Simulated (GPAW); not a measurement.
# X-ray absorption near the Si K edge of YSi₂, by direction of the field

YSi₂, hexagonal, space group P6/mmm (No. 191), a = 3.850 Å and c = 4.140 Å. The absorbing Si atom has three Si at 2.22 Å as nearest neighbours. GPAW gave the spectrum, with LDA and dipole transitions into the empty bands. One of the 18 atoms of the repeated cell carries a core hole, and the excited electron sits in the lowest empty state. Each line is drawn as a Gaussian of 0.9 eV full width that widens to 3.5 eV at 25 eV.

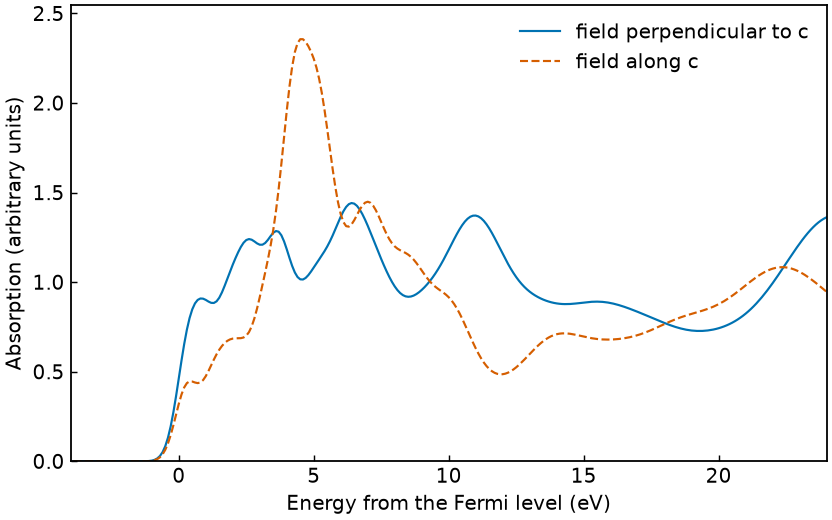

The highest maximum belongs to the field along c, at 4.5 eV; the curve for the field perpendicular to c peaks at 6.4 eV with 61 % of that height. The 1s level is round, so the dependence on direction comes from the empty p states alone. The curves are means over the equivalent atoms of the cell. The holes repeat every 6.7 Å, close enough that they may still act on each other.

Values given without a source come from calculations.

Measured cost of the runs behind these results (GPAW, LDA, YSi2, cutoff 430 eV), all on 4 MPI ranks of Arm Neoverse V1, shared host:

| run | atoms | k-mesh | spectrum's k-mesh | empty bands | core hole | wall time |
| --- | --- | --- | --- | --- | --- | --- |
| SCF | 3 | 7×7×6 | – | – | – | 6.8 s |
| core-level spectrum | 18 | 4×4×3 | 5×5×4 | 222 | XCH | 12 min |
